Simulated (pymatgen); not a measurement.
# MnNiP in two crystal structures

MnNiP is shown here in two structures: hexagonal P6̄2m with a = 5.854 Å and c = 3.464 Å, and orthorhombic Pnma with a = 6.011 Å, b = 3.608 Å and c = 6.755 Å; both cells were computed by DFT. Both X-ray powder patterns were calculated from the crystal structure from 5° to 55° for Cu Kα radiation (1.5418 Å) (kinematic theory, neutral, spherical atoms, the atoms at rest). Lines under 2 % of the strongest are left out.

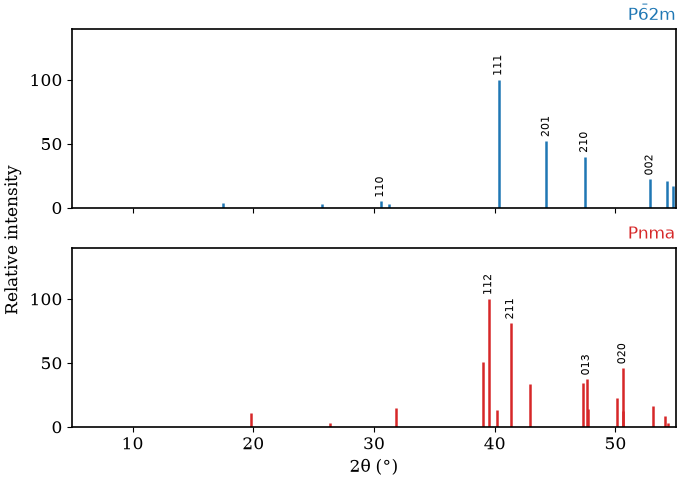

A line at 44.28° (52 %) points to P6̄2m: Pnma has none within 0.6° of it. A line at 39.50° (100 %) points to Pnma: P6̄2m has none within 0.6° of it. The P6̄2m form takes 11.4 Å³ an atom, the Pnma form 12.2 Å³. The simulation doesn't tell which of the two is stable.

Measured cost of the runs behind these results (pymatgen, X-ray powder pattern, MnNiP): 2 runs, 1.3 s each, on 1 thread of Arm Neoverse V2, shared host.
